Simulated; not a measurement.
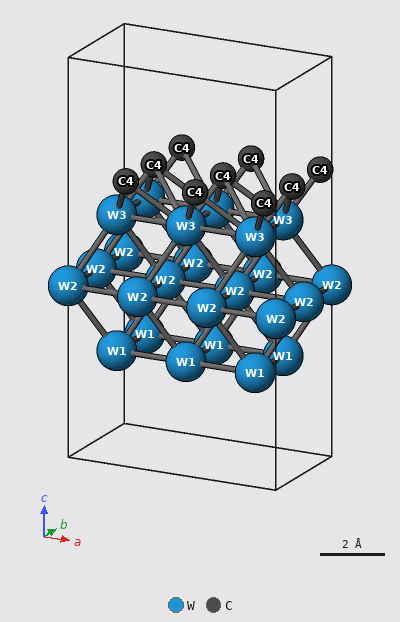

The input geometry (ball-and-stick view of the 3 × 2 repeat of the cell, with the vacuum cut short, seen slightly off an axis; atoms are numbered from 1 in the order of the input). An atom can appear more than once, as a periodic image.

# Run report: W3C, geometry relaxation (part 1 of 2)

- system: W3C (slab, 4 atoms in the cell)
- method: DFT PBE, scalar-relativistic, plane waves, PAW, PAW set soft_1, no spin polarisation

The structure derives from an entry of the Crystallography Open Database. The input holds or restrains some coordinates. Forces given for the steps count only the free coordinates. Figures and captions count atoms from 1; the log counts them from 0 in places.

### Input file
```yaml
crystal:
  lattice:
    - [2.7571643597, 0.0, 0.0]
    - [-0.9190547866, 2.5994794874, 0.0]
    - [0.0, 0.0, 19.8562161029]
  atoms:
    - { symbol: W, position: [0.5, 0.5, 0.2014482507] }
    - { symbol: W, position: [0.0, 0.0, 0.3111437107] }
    - { symbol: W, position: [0.5, 0.5, 0.4208362792] }
    - { symbol: C, position: [0.8333333333, 1.0, 0.4943648907] }
basis:
  ecutwfc: 420
kpoints:
  mp_grid: { grid: [10, 10, 1] }
hamiltonian:
  xc: pbe
  pseudopotentials: { kind: paw, paw: { folder: soft_1 } }
scf:
  occupations: { method: gaussian, width: 0.1 }
output:
  forces: true
  eigenvalues: true
relax:
  adjacent_minimum: "off"
  f_tol: 0.025
  max_steps: 16
  constraints: [{ sites: [0, 1, 2] }, { sites: [3], fix: xy }]
efield:
  axis: 3
  dipole_correction: true
  ramp_width: 0.04
```

Hardware: 1 thread of Arm Neoverse V1, 24 GiB of memory available, shared host.

Launch command:
```bash
dft run input.yaml --threads 1 --pin off --max-ram 3072MiB --backend cpu --events-out ev --progress --plain --runs-dir out
```

### The program's output
```
Engine: dft, aarch64-unknown-linux-gnu
Pseudopotentials: kind: paw
Pseudopotential: W, paw, valence charge 14, recommended cutoff 420 eV (normal), [file]
Pseudopotential: C, paw, valence charge 4, recommended cutoff 420 eV (normal), [file]
Functional definition: PBE
  parameter kappa = 0.804
  parameter beta = 0.06672455060314922
  exchange = pbe_x(kappa = kappa, mu = beta*pi^2/3)
  correlation = pbe_c(beta = beta)
Crystal: 4 atoms, lattice volume = 142.313 Å³
Basis set: ecut = 420 eV, 2817 PW (Γ), exchange–correlation on 40×40×270 points (8 copies of the dense FFT grid, shifted against one another)
Bands: 28, of which v1, the nominal top of the filled ones, is band 23 counted from 1 (22 counted from 0)
Symmetry: 1 space group operations
Space group: P1 (ITA 1), of the structure as read, at distance tolerance 5.2e-5 Å
k-points: 52 of 100 (time reversal used)
Non-local potential: W, projectors of the file, l = 0: 3, l = 1: 2, l = 2: 2, l = 3: 1
Non-local potential: C, projectors of the file, l = 0: 2, l = 1: 2, l = 2: 1
PAW form: soft (Blöchl's): semilocal exchange-correlation on the pseudo side does not see the compensation charge
PAW one-centre angular grid: W, 590 points (default); XC on 64 Gauss nodes
PAW one-centre angular grid: C, 110 points (default); XC on 64 Gauss nodes
Initial density: superposition of atomic densities (neutral atoms: chi_scale 0, normalization atom)
Initial wavefunctions: pseudopotential atomic-orbital guess
Functional: x = pbe(κ = 0.804, μ = 0.2195149727645171), c = pbe(β = 0.06672455060314922)
SCF iter   1: F=—  HF=-31405.124315 eV  |F-HF|=—  |Δ(HF+E_count)|=         —  Δρ=5.58e-2  dr2=2.52e1  ethr=3.10e-3  p=0.000 e·Å  D=4.17e-7 V/Å  ΔV_dip=-0.00 eV  dr2_dipole=1.27e1  V_vac-E_F(+/−)=7.34/7.34 eV  ⟨swp⟩=7.8  Hψ=7622  notcnv=0
efield: sawtooth ramp at fractional position 0.8279 (placed from the atoms, in the widest stretch of the axis that holds none; the zero of the levels goes with the place), width 0.0400; the density the first Hamiltonian is built on has a dipole p = 0.000 e·Å; the dipole correction subtracts the counter field D = 4.17e-7 V/Å, which shifts the + side's vacuum level by -0.00 eV against the − side's; the planar-averaged density in the ramp window peaks in size at 4.5e-7 e/Å³
preconditioner: auto → LDOS  [metal: Δε(μ)=0.016 eV  Ē_g=5.693 eV  σ=0.100 eV  W_gap=0.09  n_scr=14 (ndim 8)  ℏωp=14.6 eV  f_vac=0.526  D(μ)=3.34/eV (n_scr^D=12)  β→1.0]
SCF iter   2: F=—  HF=-31403.991977 eV  |F-HF|=—  |Δ(HF+E_count)|=    1.13e0  Δρ=2.57e-2  dr2=4.26e0  ethr=3.10e-3  p=-0.143 e·Å  D=-1.82e-1 V/Å  ΔV_dip=3.61 eV  dr2_dipole=1.13e0  V_vac-E_F(+/−)=7.19/3.58 eV  ⟨swp⟩=3.9  Hψ=3896  notcnv=0  defer=19
SCF iter   3: F=—  HF=-31403.554962 eV  |F-HF|=—  |Δ(HF+E_count)|=   4.37e-1  Δρ=7.83e-3  dr2=1.95e-1  ethr=3.10e-3  p=-0.076 e·Å  D=-9.69e-2 V/Å  ΔV_dip=1.92 eV  dr2_dipole=2.83e-3  V_vac-E_F(+/−)=7.01/5.08 eV  ⟨swp⟩=3.3  Hψ=3181  notcnv=0  defer=18
SCF iter   4: F=—  HF=-31403.517584 eV  |F-HF|=—  |Δ(HF+E_count)|=   3.74e-2  Δρ=2.60e-3  dr2=2.25e-2  ethr=4.24e-4  p=-0.082 e·Å  D=-1.04e-1 V/Å  ΔV_dip=2.06 eV  dr2_dipole=1.82e-3  V_vac-E_F(+/−)=6.95/4.89 eV  ⟨swp⟩=3.1  Hψ=3194  notcnv=0  defer=22
SCF iter   5: F=—  HF=-31403.515540 eV  |F-HF|=—  |Δ(HF+E_count)|=   2.04e-3  Δρ=9.97e-4  dr2=3.38e-3  ethr=4.90e-5  p=-0.078 e·Å  D=-9.93e-2 V/Å  ΔV_dip=1.97 eV  dr2_dipole=1.54e-4  V_vac-E_F(+/−)=6.87/4.90 eV  ⟨swp⟩=2.5  Hψ=2368  notcnv=0  defer=22
SCF iter   6: F=—  HF=-31403.515577 eV  |F-HF|=—  |Δ(HF+E_count)|=   3.74e-5  Δρ=2.63e-4  dr2=1.26e-4  ethr=7.34e-6  p=-0.077 e·Å  D=-9.75e-2 V/Å  ΔV_dip=1.94 eV  dr2_dipole=3.40e-5  V_vac-E_F(+/−)=6.84/4.90 eV  ⟨swp⟩=2.3  Hψ=2028  notcnv=0  defer=22
SCF iter   7: F=—  HF=-31403.515622 eV  |F-HF|=—  |Δ(HF+E_count)|=   4.53e-5  Δρ=1.01e-4  dr2=2.51e-5  ethr=2.73e-7  p=-0.077 e·Å  D=-9.76e-2 V/Å  ΔV_dip=1.94 eV  dr2_dipole=5.43e-6  V_vac-E_F(+/−)=6.83/4.89 eV  ⟨swp⟩=2.6  Hψ=2712  notcnv=0  defer=22
SCF iter   8: F=-31403.515627 eV  HF=-31403.515627 eV  |F-HF|=1.64e-9  |Δ(HF+E_count)|=   4.62e-6  Δρ=2.67e-5  dr2=1.41e-6  ethr=3.40e-8  p=-0.077 e·Å  D=-9.76e-2 V/Å  ΔV_dip=1.94 eV  dr2_dipole=1.31e-7  V_vac-E_F(+/−)=6.82/4.88 eV  ⟨swp⟩=10.9  Hψ=7330  notcnv=0
SCF 1 converged in 8 iterations: F = -31403.515627 eV  dr2 = 1.41e-6
  greatest PAW one-centre occupation: 0.999 electrons in one spin orbital (limit 2), on the W atom at site 1 (counted from 0), in its partial waves of l = 0
relax step   1: F+E_penalty+E_count = -31403.51562695 eV  Δ(F+E_penalty+E_count) = +0.000e0 eV  max|allowed force component| = 1.760e0 eV/Å  Δτ_max = 0.0000 Å  (8 SCF iters, dr2 threshold 1.56e-5 eV, accepted)
Initial density: handed on by an earlier stage of this run
Initial wavefunctions: those handed on with the density
iter 1 solved again at ethr=2.85e-3 eV; its pass at ethr=3.10e-3 eV (dr2=1.31e0 eV) is discarded
SCF iter   1: F=—  HF=-31403.752950 eV  |F-HF|=—  |Δ(HF+E_count)|=         —  Δρ=1.11e-2  dr2=1.33e0  ethr=2.85e-3  p=-0.077 e·Å  D=-9.76e-2 V/Å  ΔV_dip=1.94 eV  dr2_dipole=5.11e-1  V_vac-E_F(+/−)=6.93/4.99 eV  ⟨swp⟩=1.1  Hψ=5358  notcnv=0  defer=18
efield: sawtooth ramp at fractional position 0.8279 (handed on by an earlier solve), width 0.0400; the density the first Hamiltonian is built on has a dipole p = -0.077 e·Å; the dipole correction subtracts the counter field D = -9.76e-2 V/Å, which shifts the + side's vacuum level by +1.94 eV against the − side's; the planar-averaged density in the ramp window peaks in size at 2.0e-6 e/Å³
preconditioner: auto → LDOS  [metal: Δε(μ)=0.034 eV  Ē_g=5.433 eV  σ=0.100 eV  W_gap=0.19  n_scr=14 (ndim 8)  ℏωp=14.6 eV  f_vac=0.542  D(μ)=2.91/eV (n_scr^D=12)  β→1.0]
SCF iter   2: F=—  HF=-31403.708256 eV  |F-HF|=—  |Δ(HF+E_count)|=   4.47e-2  Δρ=5.38e-3  dr2=7.17e-2  ethr=2.85e-3  p=-0.069 e·Å  D=-8.81e-2 V/Å  ΔV_dip=1.75 eV  dr2_dipole=5.88e-3  V_vac-E_F(+/−)=6.62/4.87 eV  ⟨swp⟩=2.3  Hψ=2236  notcnv=0  defer=18
SCF iter   3: F=—  HF=-31403.698023 eV  |F-HF|=—  |Δ(HF+E_count)|=   1.02e-2  Δρ=1.93e-3  dr2=1.49e-2  ethr=1.56e-4  p=-0.073 e·Å  D=-9.30e-2 V/Å  ΔV_dip=1.85 eV  dr2_dipole=1.33e-3  V_vac-E_F(+/−)=6.73/4.89 eV  ⟨swp⟩=2.9  Hψ=2969  notcnv=0  defer=20
SCF iter   4: F=—  HF=-31403.695371 eV  |F-HF|=—  |Δ(HF+E_count)|=   2.65e-3  Δρ=4.49e-4  dr2=1.48e-3  ethr=3.24e-5  p=-0.071 e·Å  D=-9.09e-2 V/Å  ΔV_dip=1.80 eV  dr2_dipole=3.04e-4  V_vac-E_F(+/−)=6.69/4.88 eV  ⟨swp⟩=2.4  Hψ=2240  notcnv=0  defer=20
SCF iter   5: F=—  HF=-31403.695279 eV  |F-HF|=—  |Δ(HF+E_count)|=   9.17e-5  Δρ=1.69e-4  dr2=7.46e-5  ethr=2.17e-7  p=-0.070 e·Å  D=-8.95e-2 V/Å  ΔV_dip=1.78 eV  dr2_dipole=3.98e-6  V_vac-E_F(+/−)=6.66/4.88 eV  ⟨swp⟩=9.9  Hψ=8550  notcnv=0
SCF iter   6: F=-31403.695284 eV  HF=-31403.695287 eV  |F-HF|=3.39e-6  |Δ(HF+E_count)|=   8.13e-6  Δρ=4.05e-5  dr2=4.13e-6  ethr=1.62e-7  p=-0.070 e·Å  D=-8.88e-2 V/Å  ΔV_dip=1.76 eV  dr2_dipole=1.21e-6  V_vac-E_F(+/−)=6.64/4.88 eV  ⟨swp⟩=7.9  Hψ=6386  notcnv=0
SCF 2 converged in 6 iterations: F = -31403.695284 eV  dr2 = 4.13e-6
relax step   2: F+E_penalty+E_count = -31403.69528386 eV  Δ(F+E_penalty+E_count) = -1.797e-1 eV  max|allowed force component| = 1.101e0 eV/Å  Δτ_max = 0.1220 Å  (6 SCF iters, dr2 threshold 1.00e-4 eV, accepted)
SCF iter   1: F=—  HF=-31403.845599 eV  |F-HF|=—  |Δ(HF+E_count)|=         —  Δρ=1.50e-2  dr2=2.01e0  ethr=3.10e-3  p=-0.070 e·Å  D=-8.88e-2 V/Å  ΔV_dip=1.76 eV  dr2_dipole=7.07e-1  V_vac-E_F(+/−)=6.75/4.99 eV  ⟨swp⟩=4.3  Hψ=3868  notcnv=0  defer=19
efield: sawtooth ramp at fractional position 0.8279 (handed on by an earlier solve), width 0.0400; the density the first Hamiltonian is built on has a dipole p = -0.070 e·Å; the dipole correction subtracts the counter field D = -8.88e-2 V/Å, which shifts the + side's vacuum level by +1.76 eV against the − side's; the planar-averaged density in the ramp window peaks in size at 2.3e-6 e/Å³
preconditioner: auto → LDOS  [metal: Δε(μ)=0.008 eV  Ē_g=5.632 eV  σ=0.100 eV  W_gap=0.05  n_scr=14 (ndim 8)  ℏωp=14.6 eV  f_vac=0.550  D(μ)=2.88/eV (n_scr^D=12)  β→1.0]
SCF iter   2: F=—  HF=-31403.761736 eV  |F-HF|=—  |Δ(HF+E_count)|=   8.39e-2  Δρ=8.50e-3  dr2=2.11e-1  ethr=3.10e-3  p=-0.057 e·Å  D=-7.31e-2 V/Å  ΔV_dip=1.45 eV  dr2_dipole=2.90e-2  V_vac-E_F(+/−)=6.31/4.86 eV  ⟨swp⟩=2.0  Hψ=2669  notcnv=0  defer=23
SCF iter   3: F=—  HF=-31403.732560 eV  |F-HF|=—  |Δ(HF+E_count)|=   2.92e-2  Δρ=2.33e-3  dr2=2.45e-2  ethr=4.59e-4  p=-0.063 e·Å  D=-8.05e-2 V/Å  ΔV_dip=1.60 eV  dr2_dipole=3.86e-3  V_vac-E_F(+/−)=6.47/4.87 eV  ⟨swp⟩=3.0  Hψ=2706  notcnv=0  defer=23
SCF iter   4: F=—  HF=-31403.728604 eV  |F-HF|=—  |Δ(HF+E_count)|=   3.96e-3  Δρ=4.65e-4  dr2=1.65e-3  ethr=5.33e-5  p=-0.062 e·Å  D=-7.91e-2 V/Å  ΔV_dip=1.57 eV  dr2_dipole=3.54e-4  V_vac-E_F(+/−)=6.43/4.86 eV  ⟨swp⟩=2.5  Hψ=2192  notcnv=0  defer=23
SCF iter   5: F=—  HF=-31403.728530 eV  |F-HF|=—  |Δ(HF+E_count)|=   7.36e-5  Δρ=1.63e-4  dr2=4.72e-5  ethr=1.65e-7  p=-0.061 e·Å  D=-7.81e-2 V/Å  ΔV_dip=1.55 eV  dr2_dipole=1.57e-7  V_vac-E_F(+/−)=6.40/4.85 eV  ⟨swp⟩=10.4  Hψ=8983  notcnv=0
SCF iter   6: F=-31403.728547 eV  HF=-31403.728546 eV  |F-HF|=1.08e-6  |Δ(HF+E_count)|=   1.62e-5  Δρ=5.33e-5  dr2=4.30e-6  ethr=1.03e-7  p=-0.061 e·Å  D=-7.76e-2 V/Å  ΔV_dip=1.54 eV  dr2_dipole=2.14e-7  V_vac-E_F(+/−)=6.39/4.85 eV  ⟨swp⟩=7.5  Hψ=6260  notcnv=0
SCF 3 converged in 6 iterations: F = -31403.728547 eV  dr2 = 4.30e-6
  greatest PAW one-centre occupation: 0.999 electrons in one spin orbital (limit 2), on the W atom at site 2 (counted from 0), in its partial waves of l = 0
relax step   3: F+E_penalty+E_count = -31403.72854735 eV  Δ(F+E_penalty+E_count) = -3.326e-2 eV  max|allowed force component| = 1.003e0 eV/Å  Δτ_max = 0.1773 Å  (6 SCF iters, dr2 threshold 7.57e-5 eV, accepted)
iter 1 solved again at ethr=6.30e-4 eV; its pass at ethr=3.10e-3 eV (dr2=2.90e-1 eV) is discarded
SCF iter   1: F=—  HF=-31403.779787 eV  |F-HF|=—  |Δ(HF+E_count)|=         —  Δρ=5.75e-3  dr2=2.84e-1  ethr=6.30e-4  p=-0.061 e·Å  D=-7.76e-2 V/Å  ΔV_dip=1.54 eV  dr2_dipole=9.31e-2  V_vac-E_F(+/−)=6.34/4.80 eV  ⟨swp⟩=1.1  Hψ=5089  notcnv=0  defer=21
efield: sawtooth ramp at fractional position 0.8279 (handed on by an earlier solve), width 0.0400; the density the first Hamiltonian is built on has a dipole p = -0.061 e·Å; the dipole correction subtracts the counter field D = -7.76e-2 V/Å, which shifts the + side's vacuum level by +1.54 eV against the − side's; the planar-averaged density in the ramp window peaks in size at 2.0e-6 e/Å³
preconditioner: auto → LDOS  [metal: Δε(μ)=0.011 eV  Ē_g=5.472 eV  σ=0.100 eV  W_gap=0.06  n_scr=14 (ndim 8)  ℏωp=14.6 eV  f_vac=0.547  D(μ)=2.63/eV (n_scr^D=10)  β→1.0]
SCF iter   2: F=—  HF=-31403.766431 eV  |F-HF|=—  |Δ(HF+E_count)|=   1.34e-2  Δρ=3.52e-3  dr2=2.74e-2  ethr=6.18e-4  p=-0.065 e·Å  D=-8.26e-2 V/Å  ΔV_dip=1.64 eV  dr2_dipole=2.20e-3  V_vac-E_F(+/−)=6.51/4.87 eV  ⟨swp⟩=2.2  Hψ=2250  notcnv=0  defer=21
SCF iter   3: F=—  HF=-31403.761689 eV  |F-HF|=—  |Δ(HF+E_count)|=   4.74e-3  Δρ=9.97e-4  dr2=4.86e-3  ethr=5.95e-5  p=-0.063 e·Å  D=-8.00e-2 V/Å  ΔV_dip=1.59 eV  dr2_dipole=9.33e-4  V_vac-E_F(+/−)=6.44/4.85 eV  ⟨swp⟩=2.9  Hψ=2659  notcnv=0  defer=21
SCF iter   4: F=—  HF=-31403.761063 eV  |F-HF|=—  |Δ(HF+E_count)|=   6.26e-4  Δρ=2.35e-4  dr2=4.56e-4  ethr=1.06e-5  p=-0.063 e·Å  D=-8.05e-2 V/Å  ΔV_dip=1.60 eV  dr2_dipole=8.47e-5  V_vac-E_F(+/−)=6.46/4.86 eV  ⟨swp⟩=2.2  Hψ=2101  notcnv=0  defer=21
SCF iter   5: F=-31403.761014 eV  HF=-31403.761027 eV  |F-HF|=1.34e-5  |Δ(HF+E_count)|=   3.58e-5  Δρ=1.00e-4  dr2=2.56e-5  ethr=2.17e-7  p=-0.064 e·Å  D=-8.11e-2 V/Å  ΔV_dip=1.61 eV  dr2_dipole=8.27e-7  V_vac-E_F(+/−)=6.47/4.86 eV  ⟨swp⟩=9.1  Hψ=7934  notcnv=0
SCF 4 converged in 5 iterations: F = -31403.761014 eV  dr2 = 2.56e-5
relax step   4: F+E_penalty+E_count = -31403.76101390 eV  Δ(F+E_penalty+E_count) = -3.247e-2 eV  max|allowed force component| = 5.673e-2 eV/Å  Δτ_max = 0.0724 Å  (5 SCF iters, dr2 threshold 1.00e-4 eV, accepted)
iter 1 solved again at ethr=5.56e-8 eV; its pass at ethr=3.10e-3 eV (dr2=2.56e-5 eV) is discarded
```

The PBE relaxation behind this (4 atoms in its input) took 2.2 min (wall time) on one thread of Arm Neoverse V1. The machine was shared with other jobs. The program was a development build.
